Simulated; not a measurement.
# A test for a periodic distortion in a T-TiS2 monolayer in a cell of 3 units, part 2 of 4

Does a charge-density wave form in a T-TiS2 monolayer in a cell of 3 units, and how would photoemission show it?

DFT, PBE, plane-wave PAW, default files, scalar-relativistic.

So far. Step 2 (The plain sheet): The DOS rests on a finite mesh, so a small value at the Fermi level is uncertain. At the Fermi level the DOS is 0.41 states/eV a cell, and on the broadened curves Ti 3d holds 67 % of the total there.

**3. Relaxation**

System of this step: TiS2. The cell holds 9 atoms: 6 S and 3 Ti. Its edges and angles: a = 5.910 Å, b = 5.910 Å, c = 17.848 Å, α = 90.0°, β = 90.0°, γ = 120.0°. It derives from TiS2. How the cell was made: rattled sheet; phase: T; cells: 3; start displacement (Å): 0.12. Regions: L1, 3 atoms (3 S); L2, 3 atoms (3 Ti); L3, 3 atoms (3 S). Vacuum lies along c.

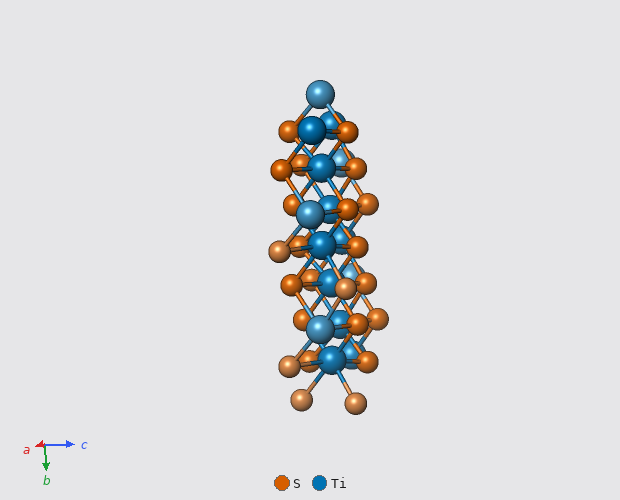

The cell of this step (sulfur orange, titanium blue). 1×2×1 cells are drawn. Some periodic images of atoms are drawn too.

Random displacements break the small cell's symmetry, so a distortion can grow if it lowers the energy.

Input file input.yaml:

```yaml
crystal:
  lattice:
    - [5.118, 2.954878678, 0.0]
    - [-5.118, 2.954878678, 0.0]
    - [0.0, 0.0, 17.8475]
  atoms:
    - { symbol: S, position: [0.00591617, 0.66669499, 0.57822638] }
    - { symbol: S, position: [0.6846975, 0.00905715, 0.57799788] }
    - { symbol: S, position: [0.33071956, 0.34170013, 0.57327669] }
    - { symbol: Ti, position: [-0.02997286, -0.01817756, 0.50553185] }
    - { symbol: Ti, position: [0.66077915, 0.32364655, 0.50546143] }
    - { symbol: Ti, position: [0.3628841, 0.69686891, 0.50324053] }
    - { symbol: S, position: [0.64990258, 0.64735925, 0.42941736] }
    - { symbol: S, position: [-0.00520461, 0.32941474, 0.42340716] }
    - { symbol: S, position: [0.34846678, 1.02205807, 0.4186645] }
kpoints:
  mp_grid: { grid: [6, 6, 1] }
scf:
  occupations: { method: fermi_dirac, width: 0.02 }
  n_extra_bands: 9
hamiltonian:
  xc: pbe
  pseudopotentials: { kind: paw }
output:
  forces: true
  write_potential: true
  volumetric_format: []
relax:
  f_tol: 0.015
  max_steps: 90
```

Command:

```bash
$ dft run input.yaml --threads 4 --pin off --max-ram 12288MiB --backend cpu --events-out ev --progress --plain --runs-dir out
```

Numbers of over 12 decimals in the logs are rounded to 6 here.

The program printed:

```text
[...]
Crystal: 9 atoms, lattice volume = 539.818 Å³
Basis set: ecut = 420 eV, 10571 PW (Γ), exchange–correlation on 80×80×240 points (8 copies of the dense FFT grid, shifted against one another)
Bands: 45, of which v1, the nominal top of the filled ones, is band 36 counted from 1 (35 counted from 0)
Symmetry: 1 space group operations
[...]
k-points: 20 of 36 (time reversal used)
[...]
SCF iter   1: F=—  HF=-12922.212541 eV  |F-HF|=—  |Δ(HF+E_count)|=         —  Δρ=2.76e-3  dr2=1.16e-1  ethr=1.77e-3  ⟨swp⟩=7.5  Hψ=4015  notcnv=0
[...]
SCF iter   6: F=-12922.197208 eV  HF=-12922.197207 eV  |F-HF|=1.33e-6  |Δ(HF+E_count)|=   2.36e-6  Δρ=1.62e-5  dr2=1.83e-6  ethr=7.81e-9  ⟨swp⟩=10.9  Hψ=8309  notcnv=0
SCF 1 converged in 6 iterations: F = -12922.197208 eV  dr2 = 1.83e-6
[...]
relax step   1: F+E_penalty+E_count = -12922.19720790 eV  Δ(F+E_penalty+E_count) = +0.000e0 eV  max|allowed force component| = 2.322e0 eV/Å  Δτ_max = 0.0000 Å  (6 SCF iters, dr2 threshold 5.63e-6 eV, accepted)
[...]
iter 1 solved again at ethr=8.94e-4 eV; its pass at ethr=3.10e-3 eV (dr2=6.44e-1 eV) is discarded
[...]
SCF iter   6: F=-12922.955894 eV  HF=-12922.955893 eV  |F-HF|=1.31e-6  |Δ(HF+E_count)|=   6.46e-5  Δρ=5.74e-5  dr2=1.72e-5  ethr=1.39e-7  ⟨swp⟩=10.9  Hψ=8436  notcnv=0
SCF 2 converged in 6 iterations: F = -12922.955894 eV  dr2 = 1.72e-5
relax step   2: F+E_penalty+E_count = -12922.95589400 eV  Δ(F+E_penalty+E_count) = -7.587e-1 eV  max|allowed force component| = 8.844e-1 eV/Å  Δτ_max = 0.1994 Å  (6 SCF iters, dr2 threshold 1.00e-4 eV, accepted)
SCF iter   1: F=—  HF=-12923.093524 eV  |F-HF|=—  |Δ(HF+E_count)|=         —  Δρ=3.30e-3  dr2=7.66e-2  ethr=1.27e-3  ⟨swp⟩=4.0  Hψ=2070  notcnv=0  defer=53
[...]
SCF iter   5: F=-12923.075633 eV  HF=-12923.075652 eV  |F-HF|=1.91e-5  |Δ(HF+E_count)|=   5.96e-5  Δρ=5.14e-5  dr2=2.38e-5  ethr=6.79e-8  ⟨swp⟩=11.8  Hψ=8662  notcnv=0
SCF 3 converged in 5 iterations: F = -12923.075633 eV  dr2 = 2.38e-5
relax step   3: F+E_penalty+E_count = -12923.07563258 eV  Δ(F+E_penalty+E_count) = -1.197e-1 eV  max|allowed force component| = 3.502e-2 eV/Å  Δτ_max = 0.0716 Å  (5 SCF iters, dr2 threshold 4.89e-5 eV, accepted)
[...]
relax step   4: F+E_penalty+E_count = -12923.07565004 eV  Δ(F+E_penalty+E_count) = -1.746e-5 eV  max|allowed force component| = 3.390e-2 eV/Å  Δτ_max = 0.0000 Å  (4 SCF iters, accepted)
SCF iter   1: F=—  HF=-12923.076851 eV  |F-HF|=—  |Δ(HF+E_count)|=         —  Δρ=9.51e-4  dr2=2.56e-3  ethr=3.82e-5  ⟨swp⟩=3.0  Hψ=1953  notcnv=0  defer=51
[...]
SCF iter   6: F=-12923.076447 eV  HF=-12923.076447 eV  |F-HF|=6.64e-8  |Δ(HF+E_count)|=   2.41e-8  Δρ=2.57e-6  dr2=3.11e-8  ethr=1.39e-10  ⟨swp⟩=11.0  Hψ=6881  notcnv=0
SCF 5 converged in 6 iterations: F = -12923.076447 eV  dr2 = 3.11e-8
[...]
relax step   5: F+E_penalty+E_count = -12923.07644662 eV  Δ(F+E_penalty+E_count) = -7.966e-4 eV  max|allowed force component| = 2.252e-3 eV/Å  Δτ_max = 0.0181 Å  (6 SCF iters, accepted)
NSCF: frozen V_eff on 20 k-points
the band table was solved once a step of the walk had ended and its energy, with any forces and stress, was formed, with the checks that follow a solve (4643 applications of the Hamiltonian). They found nothing against the state; the energy, forces and stress were not computed again (output.eigenvalues in the input reference)
WARN: The input density's exchange-correlation potential varies sharply where the density is thin. Do not read a vacuum level from v_tot or v_xc, or from such a field of the output density. On a cell that repeats whose density bears no net charge and no dipole along the vacuum's axis use v_es (v_loc + v_h of the components); under efield.dipole_correction with no amplitude use v_es + v_field, which holds any external [...]
SCF converged after 6 iterations
Free energy (F): -12923.076447 eV
[...]
Internal energy: -12923.073615 eV  (E = F + TS)
E sigma→0 (E₀):  -12923.075031 eV
Entropy (-TS):   -0.002831 eV (-0.315 meV/atom)
Fermi energy:    -1.417210 eV
[...]
--- Forces (eV/Å), atoms counted from 1 ---
  atom   1  S     -0.00066936     0.00014015     0.00192353
  atom   2  S     -0.00081489    -0.00033365     0.00223980
  atom   3  S      0.00036829    -0.00083398     0.00208685
  atom   4  Ti     0.00045168     0.00088238    -0.00184356
  atom   5  Ti     0.00164032     0.00024382     0.00042012
  atom   6  Ti    -0.00015850     0.00128269     0.00085669
  atom   7  S     -0.00050570    -0.00050174    -0.00209470
  atom   8  S     -0.00037749    -0.00042391    -0.00225349
  atom   9  S      0.00002377    -0.00051091    -0.00134912
  max |Σ_I F_I| component: 5.51e-5 eV/Å
--- Band table (eV; the first three rows and the last of 20) ---
  k-point 0: bands = [... 32 lower, -3.8482, -2.8614, -1.4380, -1.4379, -1.0129, -1.0129, -0.3703, -0.3366, ... 5 higher]
  k-point 1: bands = [... 32 lower, -3.5247, -2.6070, -2.2584, -1.9703, -0.7667, -0.6152, -0.5099, -0.3858, ... 5 higher]
  k-point 2: bands = [... 32 lower, -3.3926, -3.0078, -2.7508, -2.3466, -0.9872, -0.7171, -0.5254, -0.2846, ... 5 higher]
  k-point 19: bands = [... 32 lower, -3.3702, -2.8465, -2.5244, -2.5242, -1.3861, -0.6740, -0.6738, -0.1691, ... 5 higher]
--- Relaxed structure (5 steps of the walk, 5 accepted, 0 SCFs on fresh bases) ---
  F+E_penalty+E_count = -12923.07644662 eV   max|allowed force component| = 2.252e-3 eV/Å
  atoms:
    - { symbol: S, position: [0.000994844, 0.668692, 0.581256] }
    - { symbol: S, position: [0.667583, 0.00207166, 0.581251] }
    - { symbol: S, position: [0.334371, 0.335518, 0.581256] }
    - { symbol: Ti, position: [0.000765962, 0.00200988, 0.501780] }
    - { symbol: Ti, position: [0.667424, 0.335364, 0.501666] }
    - { symbol: Ti, position: [0.334094, 0.668670, 0.501630] }
    - { symbol: S, position: [0.667729, 0.668820, 0.422128] }
    - { symbol: S, position: [0.000965585, 0.335356, 0.422131] }
    - { symbol: S, position: [0.334262, 1.002121, 0.422126] }
```

It took 40 s on 4 threads of Arm Neoverse V2, shared host; peak memory 1.1 GiB.

The steps of the relaxation:

```
step  energy less that of the first step (eV)  largest force component (eV/Å)
   1                                   0.0000                          2.3217
   2                                  -0.7587                          0.8844
   3                                  -0.8784                          0.0350
   4                                  -0.8784                          0.0339
   5                                  -0.8792                          0.0023
```

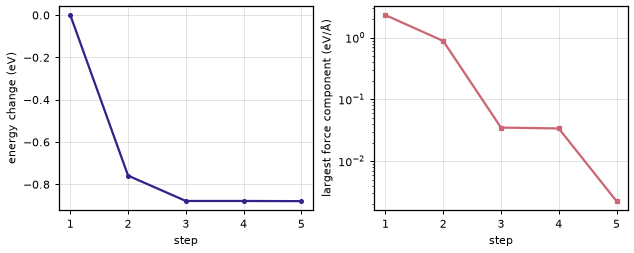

Energy and largest force along the relaxation.

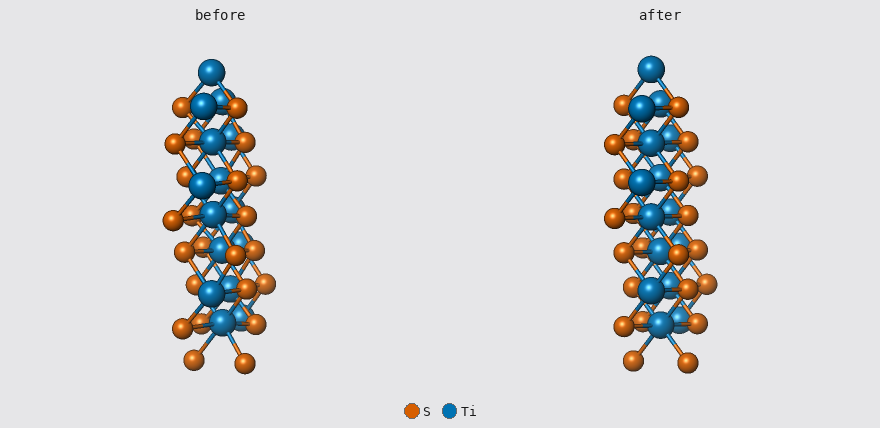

Before and after, at one scale.

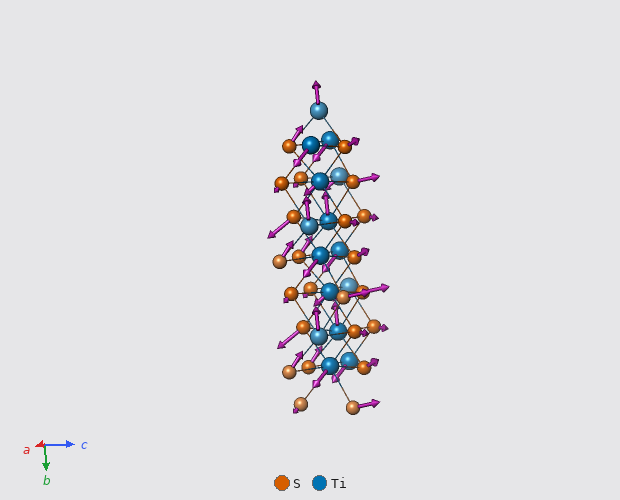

Displacements in the relaxation, exaggerated; the longest in the cell stands for 0.18 Å. 1×2×1 cells are drawn. Some periodic images of atoms are drawn too.

The atoms that moved most (Å):

```
atom      dx      dy      dz  length
  S7  -0.019   0.116  -0.130   0.175
 Ti4   0.054   0.150  -0.067   0.173
 Ti6  -0.003  -0.168  -0.029   0.171
  S3   0.050  -0.007   0.142   0.151
  S9   0.029  -0.101   0.062   0.122
  S2  -0.052  -0.071   0.058   0.105
 Ti5  -0.026   0.054  -0.068   0.091
  S1  -0.035  -0.009   0.054   0.065
```

Numbers from this step:

```yaml
free_energy: -12923.0764 eV
energy_at_zero_smearing: -12923.0750 eV
smearing_term_ts: 0.002831 eV
fermi_energy: -1.417 eV
symmetry_operations: 1
gap_on_the_k_mesh: 0.05183 eV
ionisation_potential_upper_face: 5.774 eV
upper_vacuum_level_less_the_lowest_empty_level_kohn_sham_affinity: 5.722 eV
ionisation_potential_lower_face: 5.774 eV
```

The relaxation ends 98 meV an atom lower, with a largest force component of 0.0023 eV/Å.

**4. Effective bands**

The supercell folds the bands of 3 small cells together. Projecting each state on the small cell's wave vectors undoes that and gives the initial-state part of what angle-resolved photoemission maps, without matrix elements.

Input file input.yaml:

```yaml
crystal:
  lattice:
    - [5.118, 2.954878678, 0.0]
    - [-5.118, 2.954878678, 0.0]
    - [0.0, 0.0, 17.8475]
  atoms:
    - { symbol: S, position: [0.0009948439, 0.6686920192, 0.5812557] }
    - { symbol: S, position: [0.6675826305, 0.0020716622, 0.5812508997] }
    - { symbol: S, position: [0.3343712917, 0.3355184792, 0.5812557505] }
    - { symbol: Ti, position: [0.0007659619, 0.0020098821, 0.5017799888] }
    - { symbol: Ti, position: [0.6674235186, 0.3353635755, 0.5016659596] }
    - { symbol: Ti, position: [0.3340939015, 0.6686699146, 0.5016302109] }
    - { symbol: S, position: [0.6677291076, 0.6688196414, 0.4221279183] }
    - { symbol: S, position: [0.000965585, 0.3353558608, 0.422131346] }
    - { symbol: S, position: [0.3342615292, 1.0021211949, 0.4221260063] }
kpoints:
  mp_grid: { grid: [12, 12, 1] }
scf:
  occupations: { method: fermi_dirac, width: 0.02 }
  n_extra_bands: 12
hamiltonian:
  xc: pbe
  pseudopotentials: { kind: paw }
output:
  forces: true
  write_potential: true
  volumetric_format: []
  efg: { contact_densities: true }
  dos:
    projected: true
    de: 0.05
    e_range: [-30, 12]
    method: { smearing: { sigma: 0.15, scheme: gaussian } }
  eigenstates:
    kpoints:
      - [0.0, 0.0, 0.0]
      - [-0.05, 0.0, 0.0]
      - [-0.1, 0.0, 0.0]
      - [-0.15, 0.0, 0.0]
      - [-0.2, 0.0, 0.0]
      - [-0.25, 0.0, 0.0]
      # [... 39 more points ...]
      - [0.0, -0.1, 0.0]
      - [0.0, -0.05, 0.0]
    e_range: [-4.0, 2.5]
    unfold: { supercell_matrix: [[2, 1, 0], [-1, 1, 0], [0, 0, 1]] }
```

The program printed:

```text
[...]
Crystal: 9 atoms, lattice volume = 539.818 Å³
Basis set: ecut = 420 eV, 10571 PW (Γ), exchange–correlation on 80×80×240 points (8 copies of the dense FFT grid, shifted against one another)
Bands: 48, of which v1, the nominal top of the filled ones, is band 36 counted from 1 (35 counted from 0)
Symmetry: 1 space group operations
[...]
k-points: 74 of 144 (time reversal used)
[...]
SCF iter   1: F=—  HF=-12923.081701 eV  |F-HF|=—  |Δ(HF+E_count)|=         —  Δρ=2.04e-3  dr2=4.51e-2  ethr=1.77e-3  ⟨swp⟩=7.5  Hψ=15437  notcnv=0  defer=15
[...]
SCF iter   7: F=-12923.078351 eV  HF=-12923.078351 eV  |F-HF|=3.36e-8  |Δ(HF+E_count)|=   2.35e-7  Δρ=2.36e-6  dr2=6.89e-8  ethr=1.39e-10  ⟨swp⟩=16.5  Hψ=26737  notcnv=0
SCF 1 converged in 7 iterations: F = -12923.078351 eV  dr2 = 6.89e-8
[...]
SCF converged after 7 iterations
Free energy (F): -12923.078351 eV
[...]
Internal energy: -12923.077256 eV  (E = F + TS)
E sigma→0 (E₀):  -12923.077804 eV
Entropy (-TS):   -0.001094 eV (-0.122 meV/atom)
Fermi energy:    -1.422953 eV
[...]
--- Forces (eV/Å), atoms counted from 1 ---
  atom   1  S     -0.00078597    -0.00006107    -0.00655405
  atom   2  S     -0.00096407    -0.00047747    -0.00623795
  atom   3  S      0.00023868    -0.00097325    -0.00638753
  atom   4  Ti     0.00071312     0.00122628    -0.00186080
  atom   5  Ti     0.00192627     0.00059953     0.00037004
  atom   6  Ti     0.00012145     0.00162205     0.00079930
  atom   7  S     -0.00062852    -0.00074280     0.00646603
  atom   8  S     -0.00057905    -0.00055879     0.00631414
  atom   9  S     -0.00004182    -0.00063321     0.00720466
  max |Σ_I F_I| component: 1.14e-4 eV/Å
--- PAW observables at the nuclei: V_zz in 10²¹ V/m², potentials from the cell's mean, atoms counted from 1 ---
  atom   1  S  V_zz =    -1.982908   η = 0.0129   by run symmetry: allowed
            electrostatic potential = -1624.162888 V   contact ρ = 19769.618488 e/Å³
  atom   2  S  V_zz =    -1.983303   η = 0.0238   by run symmetry: allowed
            electrostatic potential = -1624.163079 V   contact ρ = 19769.618084 e/Å³
  atom   3  S  V_zz =    -1.982786   η = 0.0105   by run symmetry: allowed
            electrostatic potential = -1624.162828 V   contact ρ = 19769.618467 e/Å³
  atom   4  Ti V_zz =    -1.946267   η = 0.0008   by run symmetry: allowed
            electrostatic potential = -2515.235566 V   contact ρ = 56786.585417 e/Å³
  atom   5  Ti V_zz =    -1.946238   η = 0.0003   by run symmetry: allowed
            electrostatic potential = -2515.236823 V   contact ρ = 56786.585668 e/Å³
  atom   6  Ti V_zz =    -1.946334   η = 0.0009   by run symmetry: allowed
            electrostatic potential = -2515.236580 V   contact ρ = 56786.585729 e/Å³
  atom   7  S  V_zz =    -1.983041   η = 0.0063   by run symmetry: allowed
            electrostatic potential = -1624.161862 V   contact ρ = 19769.618747 e/Å³
  atom   8  S  V_zz =    -1.983558   η = 0.0181   by run symmetry: allowed
            electrostatic potential = -1624.162043 V   contact ρ = 19769.618487 e/Å³
  atom   9  S  V_zz =    -1.982588   η = 0.0221   by run symmetry: allowed
            electrostatic potential = -1624.162037 V   contact ρ = 19769.618957 e/Å³
--- Band table (eV; the first three rows and the last of 74) ---
  k-point 0: bands = [... 32 lower, -3.8472, -2.8602, -1.4360, -1.4360, -1.0130, -1.0130, -0.3706, -0.3370, ... 8 higher]
  k-point 1: bands = [... 32 lower, -3.7356, -2.7793, -1.7308, -1.6286, -0.8750, -0.8534, -0.3752, -0.3541, ... 8 higher]
  k-point 2: bands = [... 32 lower, -3.5235, -2.6057, -2.2569, -1.9690, -0.7666, -0.6146, -0.5099, -0.3860, ... 8 higher]
  k-point 73: bands = [... 32 lower, -3.3690, -2.8446, -2.5231, -2.5229, -1.3861, -0.6739, -0.6738, -0.1684, ... 8 higher]
```

Elapsed: 75 s, on 4 threads; peak memory 1.9 GiB.

This step gave:

```yaml
free_energy: -12923.0784 eV
energy_at_zero_smearing: -12923.0778 eV
smearing_term_ts: 0.001094 eV
fermi_energy: -1.423 eV
share_of_occupied_states_in_no_projected_shell: 0.0094 of the occupied states in the window
dos_at_the_fermi_level: 1.515 states/eV/cell
```

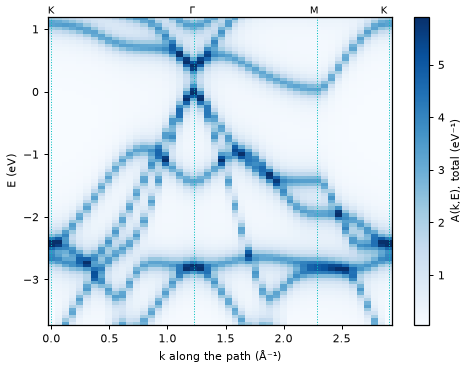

A(k,E), total over k along the path and E. Zero: Fermi level.

Peaks of A(k,E) at the labelled points: for each region the eleven nearest the zero at most, each over 6 % of that point's highest, and the highest may be left out; weight and spread sum the levels within three half widths or 0.3 eV, so near peaks share levels. Peaks of the spectral function:

```
point  weight on  E (eV)  A (1/eV)  weight near the peak  rms spread of levels (eV)
    K      total   -2.66     4.156                     3                      0.113
    K      total   -2.42     6.819                     3                      0.113
    K      total    1.08     3.433                     1                          0
    Γ      total    -2.8     6.392                     2                          0
    Γ      total   -1.44      3.27                     1                          0
    Γ      total   -0.02     6.713                     2                          0
    Γ      total     0.4     6.745                     2                          0
    Γ      total    1.06     3.376                     1                          0
    M      total    -2.8     4.966                     2                      0.055
    M      total   -1.94     3.384                     1                          0
    M      total   -1.42     3.348                     1                          0
    M      total    0.04     3.237                     1                          0
```

The DOS has structure finer than the step of the table below, so its rows give means over 1 eV, whole bins alone (the curve runs from -15.4 to 2.58 eV). Peaks (eV: height): total -12.0: 19.5, -4.1: 15.8, -2.7: 21.1, 1.5: 19.3; S 3p -4.1: 12.3, -2.7: 13.3, -1.9: 7.74, 1.5: 3.17; Ti 3d -2.7: 7.22, 0.7: 7.05, 1.5: 15.9; S 3s -12.0: 17.2; Ti 4s -13.3: 0.741, -4.5: 0.438, -3.8: 0.402, 1.8: 0.286.

* holds the states left over by the projection beside any projected weight of its own. The DOS by E, zero at the Fermi level; means over each step; values in states/eV/cell:

```
E (eV)    total     S 3p   Ti 3d     S 3s    Ti 4s  Ti 4p*
   -14    0.168  0.00229  1.0e-4   0.0970   0.0681  1.8e-4
   -13     2.39   0.0579  0.0200     1.63    0.667  0.0122
   -12     9.45    0.121   0.685     8.31    0.257  0.0571
   -11  0.00127   1.5e-5  8.6e-5  0.00115   2.1e-6  1.1e-5
   -10        0        0       0        0        0       0
    -9        0        0       0        0        0       0
    -8        0        0       0        0        0       0
    -7        0        0       0        0        0       0
    -6  0.00187  0.00123  3.4e-4   1.8e-5   2.5e-4  1.9e-5
    -5     2.66     1.79   0.491   0.0605    0.279  0.0338
    -4     9.03     6.69    1.58    0.274    0.317   0.172
    -3     11.6     7.65    3.54    0.169   0.0902   0.161
    -2     7.51     6.01    1.13    0.173   0.0563   0.135
    -1     4.90     4.19   0.581   0.0401  0.00952  0.0738
     0     2.63    0.619    1.90   0.0362   0.0222  0.0599
     1     8.96     1.72    7.04   0.0261   0.0317   0.140
     2     6.72    0.981    5.59  0.00680   0.0920  0.0533
```

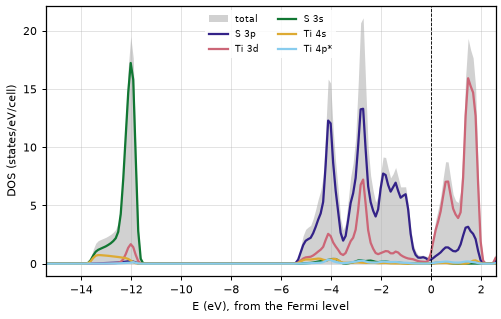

DOS against E.

Sums over each group's atoms; a table of it gives point samples, which can step over narrow peaks. DOS of the group against E, zero at the Fermi level; values in states/eV:

```
E (eV)  layer 1: S 3p  layer 3: S 3p  layer 2: Ti 3d  layer 3: S 3s  layer 1: S 3s  layer 2: Ti 4s
   -15              0              0               0              0              0               0
   -14              0              0               0         1.2e-4         1.2e-4          1.7e-4
   -13         0.0286         0.0286          0.0102          0.761          0.762           0.692
   -12         0.0977         0.0977            1.49           8.03           8.03           0.237
   -11              0              0               0              0              0               0
   -10              0              0               0              0              0               0
    -9              0              0               0              0              0               0
    -8              0              0               0              0              0               0
    -7              0              0               0              0              0               0
    -6              0              0               0              0              0               0
    -5          0.972          0.971           0.530         0.0235         0.0235           0.350
    -4           5.18           5.18            2.12          0.193          0.193           0.371
    -3           4.18           4.18            3.55          0.109          0.109           0.109
    -2           3.38           3.38           0.939         0.0852         0.0851          0.0570
    -1           2.69           2.69           0.511         0.0140         0.0140         0.00467
     0          0.202          0.202            1.20         0.0157         0.0157          0.0156
     1          0.567          0.567            4.23        0.00431        0.00431          0.0275
     2          0.174          0.174            2.18        0.00144        0.00144          0.0547
```

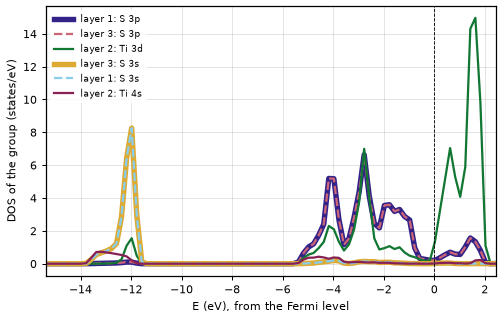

DOS of the group, plotted against E.

(Part 2 of 4 ends here.)

[Logs are printed without paths, hosts, clocks, repeated set-up lines and the standing remarks that a program may print on its own settings, such as how far it seeks lower states.]

[Hosts, paths, dates, database ids (printed as entryN), source tags and the programs' standing remarks are cut or masked in the printed files.]

[Maps of the electrostatic potential energy from the program leave out the sawtooth potential of an applied field or a dipole correction, so their vacuum need not be flat; work functions include it.]
